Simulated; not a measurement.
**P: a tetragonal deformation path**

The task, for P: follow a tetragonal deformation at fixed volume.

Computed with an electronic-structure code (DFT PBE+D3(BJ), scalar-relativistic, plane waves, PAW, unless a step's input says otherwise).

3 further runs of the same task are left out: 3 set aside as unsound or not needed.

## 1. The structure to begin with

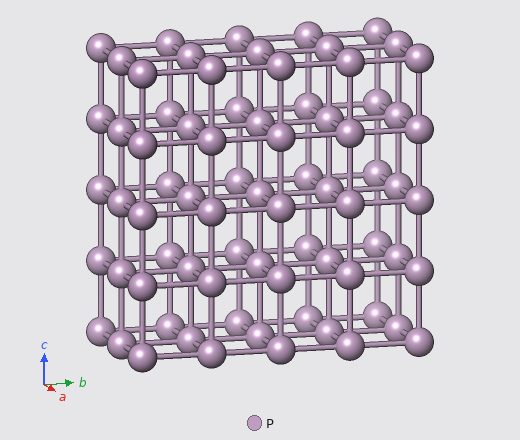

Start, viewed slightly off an axis; phosphorus pink. 2×4×4 cells are drawn. Atoms on the faces are drawn again on the opposite ones.

Coordinates:

```
P
1.0
     2.40726    0.00000    0.00000
     0.00000    2.40726    0.00000
     0.00000    0.00000    2.40737
P
1
Direct
  0.00000 0.00000 0.00000
```

It is the result of an earlier relaxation at this level (volume 13.95 Å³/atom; gap on the mesh: none (metal)).

## 2. Zero of the scan

Contents of input.yaml:

```yaml
crystal:
  lattice:
    - [2.4072602648, 0.0, 0.0]
    - [0.0, 2.4072602648, 0.0]
    - [0.0, 0.0, 2.4073686085]
  atoms:
    - { symbol: P, position: [0.0, 0.0, 0.0] }
basis:
  ecutwfc: 420
kpoints:
  mp_grid: { grid: [28, 28, 28] }
hamiltonian:
  xc: pbe
  dispersion: d3bj
scf:
  occupations: { method: gaussian, width: 0.15 }
output:
  forces: true
  stress: true
  eigenvalues: true
```

The run is started by

```
$ dft run input.yaml --threads 1 --pin off --max-ram 2560MiB --backend cpu --events-out ev --progress --plain --runs-dir out
```

What it wrote, cut to the lines that bear on the results:

```text
Warning: 32 symmetry operations that the atoms keep within the bar at which the run's group was sought (crystal.symmetry.tolerance 1.0e-5, or twice it) were not taken beside the 16 unitary ones that the detection took (of a slab, those that keep its plane). If the more symmetric cell is [...]
Warning: RAYON_NUM_THREADS=1 ignored (pool sized by the plan → 1); use --threads N
[...]
Pseudopotentials: kind: paw
Pseudopotential: P, paw, valence charge 5, recommended cutoff 420 eV (normal), P.paw
Functional definition: PBE
[...]
Crystal: 1 atoms, lattice volume = 13.950 Å³
Basis set: ecut = 420 eV, 257 PW (Γ), exchange–correlation on 36×36×36 points (8 copies of the dense FFT grid, shifted against one another)
Bands: 7, of which v1, the nominal top of the filled ones, is band 3 counted from 1 (2 counted from 0)
Symmetry: 16 space group operations
Space group: P4/mmm (ITA 123), of the structure as read, at distance tolerance 2.4e-5 Å
k-points: 1800 of 21952
[...]
SCF iter   1: F=—  HF=-756.080239 eV  |F-HF|=—  |Δ(HF+E_count)|=         —  Δρ=2.63e-3  dr2=6.31e-4  ethr=1.77e-3  ⟨swp⟩=5.7  Hψ=114312  notcnv=0
[...]
SCF iter   6: F=-756.080244 eV  HF=-756.080244 eV  |F-HF|=1.38e-11  |Δ(HF+E_count)|=  1.31e-10  Δρ=3.65e-7  dr2=2.14e-11  ethr=1.48e-11  ⟨swp⟩=3.1  Hψ=60387  notcnv=0
[...]
SCF converged after 6 iterations
Free energy (F): -756.080244 eV
[...]
E sigma→0 (E₀):  -756.078908 eV
Entropy (-TS):   -0.002672 eV (-2.672 meV/atom)
Fermi energy:    11.707727 eV
[...]
--- Forces (eV/Å), atoms counted from 1 ---
  atom   1  P     -0.00000000    -0.00000000     0.00000000
[...]
--- Stress (GPa, compression-positive) ---
        0.004150       0.000000       0.000000
        0.000000       0.004150       0.000000
        0.000000       0.000000      -0.011632
  P = ⅓ Tr σ = -0.0011 GPa (-0.011 kbar)
--- Band table (eV; the first three rows and the last of 1800) ---
  k-point 0: bands = ["-5.2436", "16.9578", "16.9598", "16.9598", "18.3628", "18.3634", "26.4971"]
[...]
```

Run time: 9 s. Hardware: 1 thread of Intel Xeon Platinum 8488C (Sapphire Rapids), shared host; peak memory 0.56 GiB.

Reference values: F = -756.0802 eV; pressure 0.00 GPa; largest force 0.000 eV/Å; gap on the mesh none (metal).

## 3. Changing settings: xc_grid 1, mp_grid.grid [19, 19, 19]

Changes to input.yaml since step 2:

```diff
@@ -9,4 +9,5 @@
   ecutwfc: 420
+  xc_grid: 1
 kpoints:
-  mp_grid: { grid: [28, 28, 28] }
+  mp_grid: { grid: [19, 19, 19] }
 hamiltonian:
@@ -18,3 +19,3 @@
   forces: true
+  eigenvalues: true
   stress: true
-  eigenvalues: true
```

The run is started by

```
$ dft run input.yaml --threads 1 --pin off --max-ram 2560MiB --backend cpu --events-out ev --progress --plain --runs-dir out
```

What it wrote, cut to the lines that bear on the results:

```text
Warning: 32 symmetry operations that the atoms keep within the bar at which the run's group was sought (crystal.symmetry.tolerance 1.0e-5, or twice it) were not taken beside the 16 unitary ones that the detection took (of a slab, those that keep its plane). If the more symmetric cell is [...]
Warning: RAYON_NUM_THREADS=1 ignored (pool sized by the plan → 1); use --threads N
[...]
[... 3 set-up lines as earlier in the session ...]
[...]
Crystal: 1 atoms, lattice volume = 13.950 Å³
Basis set: ecut = 420 eV, 257 PW (Γ)
Bands: 7, of which v1, the nominal top of the filled ones, is band 3 counted from 1 (2 counted from 0)
[... 2 set-up lines as earlier in the session ...]
k-points: 550 of 6859
[...]
SCF iter   1: F=—  HF=-756.067578 eV  |F-HF|=—  |Δ(HF+E_count)|=         —  Δρ=2.50e-3  dr2=5.56e-4  ethr=1.77e-3  ⟨swp⟩=5.6  Hψ=34890  notcnv=0
[...]
SCF iter   6: F=-756.067611 eV  HF=-756.067611 eV  |F-HF|=1.21e-11  |Δ(HF+E_count)|=  2.01e-10  Δρ=3.53e-7  dr2=2.05e-11  ethr=8.33e-12  ⟨swp⟩=3.2  Hψ=18304  notcnv=0
[...]
SCF converged after 6 iterations
Free energy (F): -756.067611 eV
[...]
E sigma→0 (E₀):  -756.064696 eV
Entropy (-TS):   -0.005830 eV (-5.830 meV/atom)
Fermi energy:    11.754880 eV
[...]
--- Forces (eV/Å), atoms counted from 1 ---
  atom   1  P      0.00000000    -0.00000000    -0.00000000
[...]
--- Stress (GPa, compression-positive) ---
        0.090467       0.000000       0.000000
        0.000000       0.090467       0.000000
        0.000000       0.000000       0.091368
  P = ⅓ Tr σ = 0.0908 GPa (0.908 kbar)
--- Band table (eV; the first three rows and the last of 550) ---
  k-point 0: bands = ["-5.2446", "16.9568", "16.9587", "16.9587", "18.3619", "18.3625", "26.4953"]
[...]
```

Wall time 2.9 s (1 thread of Intel Xeon Platinum 8488C (Sapphire Rapids), shared host); peak memory 0.39 GiB.

```tsv
run	ending	energy change	pressure (GPa)	gap (eV)	force (eV/Å)	cycles	time
step 2	converged	0	0.0	0.00	0.00	6	9 s
variant	converged	+12.6 meV/atom	0.1	0.00	0.00	6	2.9 s
```

Changing the numerical grids and k-point mesh moves the energy by +12.6 meV/atom. Of the settings changed, the mesh is the one that moves energies this far. Cost: 2.9 s against 9 s. The variant is not converged in its settings.

## 4. Setting up a tetragonal deformation path

At fixed volume and fractional coordinates, lengths along (0.000, 0.000, 1.000) are scaled against those across it; ρ is that ratio over its starting value.

## 5. Point ρ = 0.707

Changes to input.yaml since step 2:

```diff
@@ -2,5 +2,5 @@
   lattice:
-    - [2.4072602648, 0.0, 0.0]
-    - [0.0, 2.4072602648, 0.0]
-    - [0.0, 0.0, 2.4073686085]
+    - [2.7021943152, 0.0, 0.0]
+    - [0.0, 2.7021943152, 0.0]
+    - [0.0, 0.0, 1.9105373646]
   atoms:
```

The run is started by

```
$ dft run input.yaml --threads 1 --pin off --max-ram 2560MiB --backend cpu --events-out ev --progress --plain --runs-dir out
```

What it wrote, cut to the lines that bear on the results:

```text
Warning: RAYON_NUM_THREADS=1 ignored (pool sized by the plan → 1); use --threads N
[...]
[... 3 set-up lines as earlier in the session ...]
[...]
Crystal: 1 atoms, lattice volume = 13.950 Å³
Basis set: ecut = 420 eV, 283 PW (Γ), exchange–correlation on 40×40×30 points (8 copies of the dense FFT grid, shifted against one another)
Bands: 7, of which v1, the nominal top of the filled ones, is band 3 counted from 1 (2 counted from 0)
[... 2 set-up lines as earlier in the session ...]
k-points: 1800 of 21952
[...]
SCF iter   1: F=—  HF=-754.766587 eV  |F-HF|=—  |Δ(HF+E_count)|=         —  Δρ=4.07e-3  dr2=1.05e-3  ethr=1.77e-3  ⟨swp⟩=5.7  Hψ=121292  notcnv=0
[...]
SCF iter   6: F=-754.767239 eV  HF=-754.767239 eV  |F-HF|=2.68e-11  |Δ(HF+E_count)|=  2.97e-10  Δρ=9.93e-7  dr2=7.70e-11  ethr=6.30e-11  ⟨swp⟩=4.6  Hψ=73259  notcnv=0
[...]
SCF converged after 6 iterations
Free energy (F): -754.767239 eV
[...]
E sigma→0 (E₀):  -754.764491 eV
Entropy (-TS):   -0.005496 eV (-5.496 meV/atom)
Fermi energy:    11.337363 eV
[...]
--- Forces (eV/Å), atoms counted from 1 ---
  atom   1  P     -0.00000000     0.00000000    -0.00000000
[...]
--- Stress (GPa, compression-positive) ---
      -11.266189       0.000000       0.000000
        0.000000     -11.266189       0.000000
        0.000000       0.000000     142.019744
  P = ⅓ Tr σ = 39.8291 GPa (398.291 kbar)
--- Band table (eV; the first three rows and the last of 1800) ---
  k-point 0: bands = ["-6.1741", "11.6755", "11.6755", "15.8233", "15.8443", "29.1102", "30.0818"]
[...]
```

It took 9.1 s on 1 thread of Intel Xeon Platinum 8488C (Sapphire Rapids), shared host; peak memory 0.56 GiB.

## 6. Point ρ = 1.414

Changes to input.yaml since step 5:

```diff
@@ -2,5 +2,5 @@
   lattice:
-    - [2.7021943152, 0.0, 0.0]
-    - [0.0, 2.7021943152, 0.0]
-    - [0.0, 0.0, 1.9105373646]
+    - [2.1447330493, 0.0, 0.0]
+    - [0.0, 2.1447330493, 0.0]
+    - [0.0, 0.0, 3.0327890225]
   atoms:
```

The run is started by

```
$ dft run input.yaml --threads 1 --pin off --max-ram 2560MiB --backend cpu --events-out ev --progress --plain --runs-dir out
```

What it wrote, cut to the lines that bear on the results:

```text
Warning: RAYON_NUM_THREADS=1 ignored (pool sized by the plan → 1); use --threads N
[...]
[... 3 set-up lines as earlier in the session ...]
[...]
Crystal: 1 atoms, lattice volume = 13.950 Å³
Basis set: ecut = 420 eV, 263 PW (Γ), exchange–correlation on 30×30×48 points (8 copies of the dense FFT grid, shifted against one another)
Bands: 7, of which v1, the nominal top of the filled ones, is band 3 counted from 1 (2 counted from 0)
[... 2 set-up lines as earlier in the session ...]
k-points: 1800 of 21952
[...]
SCF iter   1: F=—  HF=-755.511521 eV  |F-HF|=—  |Δ(HF+E_count)|=         —  Δρ=3.70e-3  dr2=1.30e-3  ethr=1.77e-3  ⟨swp⟩=6.0  Hψ=121875  notcnv=0
[...]
SCF iter   6: F=-755.511841 eV  HF=-755.511841 eV  |F-HF|=7.10e-10  |Δ(HF+E_count)|=   3.55e-9  Δρ=3.52e-6  dr2=1.53e-9  ethr=4.86e-10  ⟨swp⟩=4.9  Hψ=71973  notcnv=0
[...]
SCF converged after 6 iterations
Free energy (F): -755.511841 eV
[...]
E sigma→0 (E₀):  -755.509831 eV
Entropy (-TS):   -0.004019 eV (-4.019 meV/atom)
Fermi energy:    11.450314 eV
[...]
--- Forces (eV/Å), atoms counted from 1 ---
  atom   1  P      0.00000000    -0.00000000     0.00000000
[...]
--- Stress (GPa, compression-positive) ---
       36.512676       0.000000       0.000000
        0.000000      36.512676       0.000000
        0.000000       0.000000      -3.080164
  P = ⅓ Tr σ = 23.3151 GPa (233.151 kbar)
--- Band table (eV; the first three rows and the last of 1800) ---
  k-point 0: bands = ["-6.3196", "8.8803", "13.9696", "19.6758", "21.7809", "21.7809", "30.1096"]
[...]
```

Run time: 8.5 s. Hardware: 1 thread of Intel Xeon Platinum 8488C (Sapphire Rapids), shared host; peak memory 0.56 GiB.

## 7. Changed: ecutwfc 350 eV, xc_grid 1

Changes to input.yaml since step 6:

```diff
@@ -8,3 +8,4 @@
 basis:
-  ecutwfc: 420
+  ecutwfc: "350 eV"
+  xc_grid: 1
 kpoints:
@@ -18,3 +19,3 @@
   forces: true
+  eigenvalues: true
   stress: true
-  eigenvalues: true
```

The run is started by

```
$ dft run input.yaml --threads 1 --pin off --max-ram 2560MiB --backend cpu --events-out ev --progress --plain --runs-dir out
```

What it wrote, cut to the lines that bear on the results:

```text
Warning: basis.ecutwfc = 350 eV is below the records' recommended 420 eV, and the density's cutoff is lower with it unless basis.ecutrho_ratio is high enough to keep the records' density cutoff: compare with a run at a higher cutoff
Warning: RAYON_NUM_THREADS=1 ignored (pool sized by the plan → 1); use --threads N
[...]
[... 3 set-up lines as earlier in the session ...]
[...]
Crystal: 1 atoms, lattice volume = 13.950 Å³
Basis set: ecut = 350 eV, 221 PW (Γ)
Bands: 7, of which v1, the nominal top of the filled ones, is band 3 counted from 1 (2 counted from 0)
[... 2 set-up lines as earlier in the session ...]
k-points: 1800 of 21952
[...]
SCF iter   1: F=—  HF=-755.504354 eV  |F-HF|=—  |Δ(HF+E_count)|=         —  Δρ=3.76e-3  dr2=1.28e-3  ethr=1.77e-3  ⟨swp⟩=5.9  Hψ=120916  notcnv=0
[...]
SCF iter   6: F=-755.504699 eV  HF=-755.504699 eV  |F-HF|=8.46e-10  |Δ(HF+E_count)|=   3.91e-9  Δρ=3.82e-6  dr2=1.80e-9  ethr=5.09e-10  ⟨swp⟩=4.9  Hψ=72060  notcnv=0
[...]
SCF converged after 6 iterations
Free energy (F): -755.504699 eV
[...]
E sigma→0 (E₀):  -755.502690 eV
Entropy (-TS):   -0.004018 eV (-4.018 meV/atom)
Fermi energy:    11.451783 eV
[...]
--- Forces (eV/Å), atoms counted from 1 ---
  atom   1  P      0.00000000    -0.00000000     0.00000000
[...]
--- Stress (GPa, compression-positive) ---
       36.529691       0.000000       0.000000
        0.000000      36.529691       0.000000
        0.000000       0.000000      -3.057828
  P = ⅓ Tr σ = 23.3339 GPa (233.339 kbar)
--- Band table (eV; the first three rows and the last of 1800) ---
  k-point 0: bands = ["-6.3196", "8.8803", "13.9708", "19.6821", "21.7805", "21.7805", "30.1127"]
[...]
```

It took 7.8 s on 1 thread of Intel Xeon Platinum 8488C (Sapphire Rapids), shared host; peak memory 0.51 GiB.

```tsv
run	ending	energy change	pressure (GPa)	gap (eV)	force (eV/Å)	cycles	time
step 6	converged	0	23.3	0.00	0.00	6	8.5 s
variant	converged	+7.1 meV/atom	23.3	0.00	0.00	6	7.8 s
```

Changing the cutoff and numerical grids moves the energy by +7.1 meV/atom. The log warns that the cutoff is under what these potentials recommend, so the shift holds truncation error. The variant is not converged in its settings.

## 8. Point ρ = 0.850

Changes to input.yaml since step 6:

```diff
@@ -2,5 +2,5 @@
   lattice:
-    - [2.1447330493, 0.0, 0.0]
-    - [0.0, 2.1447330493, 0.0]
-    - [0.0, 0.0, 3.0327890225]
+    - [2.5412656841, 0.0, 0.0]
+    - [0.0, 2.5412656841, 0.0]
+    - [0.0, 0.0, 2.1601730501]
   atoms:
```

The run is started by

```
$ dft run input.yaml --threads 1 --pin off --max-ram 2560MiB --backend cpu --events-out ev --progress --plain --runs-dir out
```

What it wrote, cut to the lines that bear on the results:

```text
[...]
SCF converged after 6 iterations
Free energy (F): -755.842603 eV
[...]
E sigma→0 (E₀):  -755.841053 eV
Entropy (-TS):   -0.003100 eV (-3.100 meV/atom)
Fermi energy:    11.615224 eV
[...]
--- Forces (eV/Å), atoms counted from 1 ---
  atom   1  P      0.00000000    -0.00000000     0.00000000
[...]
--- Stress (GPa, compression-positive) ---
      -10.944635       0.000000       0.000000
        0.000000     -10.944635       0.000000
        0.000000       0.000000      43.575671
  P = ⅓ Tr σ = 7.2288 GPa (72.288 kbar)
--- Band table (eV; the first three rows and the last of 1800) ---
  k-point 0: bands = ["-5.4661", "14.5246", "14.5246", "17.2521", "17.9971", "22.2844", "27.9987"]
[...]
```

Wall time 8.4 s (1 thread of Intel Xeon Platinum 8488C (Sapphire Rapids), shared host); peak memory 0.56 GiB.

## 9. At ρ = 1.200

Changes to input.yaml since step 8:

```diff
@@ -2,5 +2,5 @@
   lattice:
-    - [2.5412656841, 0.0, 0.0]
-    - [0.0, 2.5412656841, 0.0]
-    - [0.0, 0.0, 2.1601730501]
+    - [2.2653186401, 0.0, 0.0]
+    - [0.0, 2.2653186401, 0.0]
+    - [0.0, 0.0, 2.7185047145]
   atoms:
```

The run is started by

```
$ dft run input.yaml --threads 1 --pin off --max-ram 2560MiB --backend cpu --events-out ev --progress --plain --runs-dir out
```

What it wrote, cut to the lines that bear on the results:

```text
Warning: RAYON_NUM_THREADS=1 ignored (pool sized by the plan → 1); use --threads N
[...]
[... 3 set-up lines as earlier in the session ...]
[...]
Crystal: 1 atoms, lattice volume = 13.950 Å³
Basis set: ecut = 420 eV, 277 PW (Γ), exchange–correlation on 32×32×40 points (8 copies of the dense FFT grid, shifted against one another)
Bands: 7, of which v1, the nominal top of the filled ones, is band 3 counted from 1 (2 counted from 0)
[... 2 set-up lines as earlier in the session ...]
k-points: 1800 of 21952
[...]
SCF iter   1: F=—  HF=-755.863093 eV  |F-HF|=—  |Δ(HF+E_count)|=         —  Δρ=2.82e-3  dr2=5.48e-4  ethr=1.77e-3  ⟨swp⟩=6.1  Hψ=119042  notcnv=0
[...]
SCF iter   6: F=-755.863474 eV  HF=-755.863474 eV  |F-HF|=6.68e-11  |Δ(HF+E_count)|=   1.78e-9  Δρ=8.24e-7  dr2=1.14e-10  ethr=7.67e-11  ⟨swp⟩=4.4  Hψ=69306  notcnv=0
[...]
SCF converged after 6 iterations
Free energy (F): -755.863474 eV
[...]
E sigma→0 (E₀):  -755.861360 eV
Entropy (-TS):   -0.004228 eV (-4.228 meV/atom)
Fermi energy:    11.579366 eV
[...]
--- Forces (eV/Å), atoms counted from 1 ---
  atom   1  P      0.00000000     0.00000000     0.00000000
[...]
--- Stress (GPa, compression-positive) ---
       19.641731       0.000000       0.000000
        0.000000      19.641731       0.000000
        0.000000       0.000000     -16.510684
  P = ⅓ Tr σ = 7.5909 GPa (75.909 kbar)
--- Band table (eV; the first three rows and the last of 1800) ---
  k-point 0: bands = ["-5.5468", "12.2462", "16.1963", "19.2377", "19.5332", "19.5332", "27.9455"]
[...]
```

Wall time 8.6 s (1 thread of Intel Xeon Platinum 8488C (Sapphire Rapids), shared host); peak memory 0.56 GiB.

## 10. Point ρ = 0.780

Changes to input.yaml since step 9:

```diff
@@ -2,5 +2,5 @@
   lattice:
-    - [2.2653186401, 0.0, 0.0]
-    - [0.0, 2.2653186401, 0.0]
-    - [0.0, 0.0, 2.7185047145]
+    - [2.615119343, 0.0, 0.0]
+    - [0.0, 2.615119343, 0.0]
+    - [0.0, 0.0, 2.0398848927]
   atoms:
```

The run is started by

```
$ dft run input.yaml --threads 1 --pin off --max-ram 2560MiB --backend cpu --events-out ev --progress --plain --runs-dir out
```

What it wrote, cut to the lines that bear on the results:

```text
Warning: RAYON_NUM_THREADS=1 ignored (pool sized by the plan → 1); use --threads N
[...]
[... 3 set-up lines as earlier in the session ...]
[...]
Crystal: 1 atoms, lattice volume = 13.950 Å³
Basis set: ecut = 420 eV, 275 PW (Γ), exchange–correlation on 36×36×30 points (8 copies of the dense FFT grid, shifted against one another)
Bands: 7, of which v1, the nominal top of the filled ones, is band 3 counted from 1 (2 counted from 0)
[... 2 set-up lines as earlier in the session ...]
k-points: 1800 of 21952
[...]
SCF iter   1: F=—  HF=-755.469115 eV  |F-HF|=—  |Δ(HF+E_count)|=         —  Δρ=3.61e-3  dr2=1.04e-3  ethr=1.77e-3  ⟨swp⟩=5.8  Hψ=119167  notcnv=0
[...]
SCF iter   6: F=-755.469522 eV  HF=-755.469522 eV  |F-HF|=7.01e-11  |Δ(HF+E_count)|=  6.30e-10  Δρ=1.47e-6  dr2=2.18e-10  ethr=3.97e-11  ⟨swp⟩=4.4  Hψ=69234  notcnv=0
[...]
SCF converged after 6 iterations
Free energy (F): -755.469522 eV
[...]
E sigma→0 (E₀):  -755.467573 eV
Entropy (-TS):   -0.003898 eV (-3.898 meV/atom)
Fermi energy:    11.498860 eV
[...]
--- Forces (eV/Å), atoms counted from 1 ---
  atom   1  P      0.00000000     0.00000000     0.00000000
[...]
--- Stress (GPa, compression-positive) ---
      -13.379227       0.000000       0.000000
        0.000000     -13.379227       0.000000
        0.000000       0.000000      81.580084
  P = ⅓ Tr σ = 18.2739 GPa (182.739 kbar)
--- Band table (eV; the first three rows and the last of 1800) ---
  k-point 0: bands = ["-5.7474", "13.1974", "13.1974", "16.5923", "17.0702", "25.6513", "29.4195"]
[...]
```

Run time: 8.5 s. Hardware: 1 thread of Intel Xeon Platinum 8488C (Sapphire Rapids), shared host; peak memory 0.56 GiB.

## 11. Changed: basis.precision f64, pseudopotentials.kind nc, eigensolver.kind davidson, ecutwfc left out

Changes to input.yaml since step 10:

```diff
@@ -8,3 +8,3 @@
 basis:
-  ecutwfc: 420
+  precision: f64
 kpoints:
@@ -14,7 +14,9 @@
   dispersion: d3bj
+  pseudopotentials: { kind: nc }
 scf:
   occupations: { method: gaussian, width: 0.15 }
+  eigensolver: { kind: davidson }
 output:
   forces: true
+  eigenvalues: true
   stress: true
-  eigenvalues: true
```

The run is started by

```
$ dft run input.yaml --threads 1 --pin off --max-ram 2560MiB --backend cpu --events-out ev --progress --plain --runs-dir out
```

What it wrote, cut to the lines that bear on the results:

```text
Warning: RAYON_NUM_THREADS=1 ignored (pool sized by the plan → 1); use --threads N
[...]
Pseudopotentials: kind: nc
Pseudopotential: P, nc, valence charge 5, recommended cutoff 598.650497 eV (normal), P.nc.paw
[... 1 set-up line as earlier in the session ...]
[...]
Crystal: 1 atoms, lattice volume = 13.950 Å³
Basis set: ecut = 598.650497 eV, 465 PW (Γ), exchange–correlation on 48×48×36 points (8 copies of the dense FFT grid, shifted against one another)
Bands: 7, of which v1, the nominal top of the filled ones, is band 3 counted from 1 (2 counted from 0)
[... 2 set-up lines as earlier in the session ...]
k-points: 1800 of 21952
[...]
SCF iter   1: F=—  HF=-188.262945 eV  |F-HF|=—  |Δ(HF+E_count)|=         —  Δρ=4.15e-2  dr2=1.62e-1  ethr=3.24e-3  ⟨swp⟩=3.1  Hψ=78783  notcnv=0
[...]
SCF iter   5: F=-188.222654 eV  HF=-188.222654 eV  |F-HF|=2.23e-8  |Δ(HF+E_count)|=   1.81e-6  Δρ=2.31e-5  dr2=3.27e-8  ethr=1.97e-8  ⟨swp⟩=3.8  Hψ=23565  notcnv=0  defer=8
the search or the solves at the SCF's close seem to have found levels that the self-consistency loop had missed (the run counts 7). By its estimate they hold under 1e-12 electrons; where the run keeps them, the occupations were computed again with them
[...]
SCF converged after 5 iterations
Free energy (F): -188.222654 eV
[...]
E sigma→0 (E₀):  -188.220705 eV
Entropy (-TS):   -0.003898 eV (-3.898 meV/atom)
Fermi energy:    11.472631 eV
[...]
--- Forces (eV/Å), atoms counted from 1 ---
  atom   1  P      0.00000000    -0.00000000     0.00000000
[...]
--- Stress (GPa, compression-positive) ---
      -13.336754       0.000000       0.000000
        0.000000     -13.336754       0.000000
        0.000000       0.000000      81.707015
  P = ⅓ Tr σ = 18.3445 GPa (183.445 kbar)
--- Band table (eV; the first three rows and the last of 1800) ---
  k-point 0: bands = ["-5.7767", "13.1719", "13.1719", "16.5779", "17.0465", "25.6011", "29.3785"]
[...]
```

It took 17 s on 1 thread of Intel Xeon Platinum 8488C (Sapphire Rapids), shared host; peak memory 0.48 GiB.

```tsv
run	ending	energy change	pressure (GPa)	gap (eV)	force (eV/Å)	cycles	time
step 10	converged	-	18.3	0.00	0.00	6	8.5 s
variant	converged	not comparable	18.3	0.00	0.00	5	17 s
```

Total energies don't compare across a change of potentials; pressure, gap, moments and forces, where computed, barely move. Cost: 5 SCF cycles against 6, 17 s against 8.5 s.

(Part 1 of 2 ends here.)
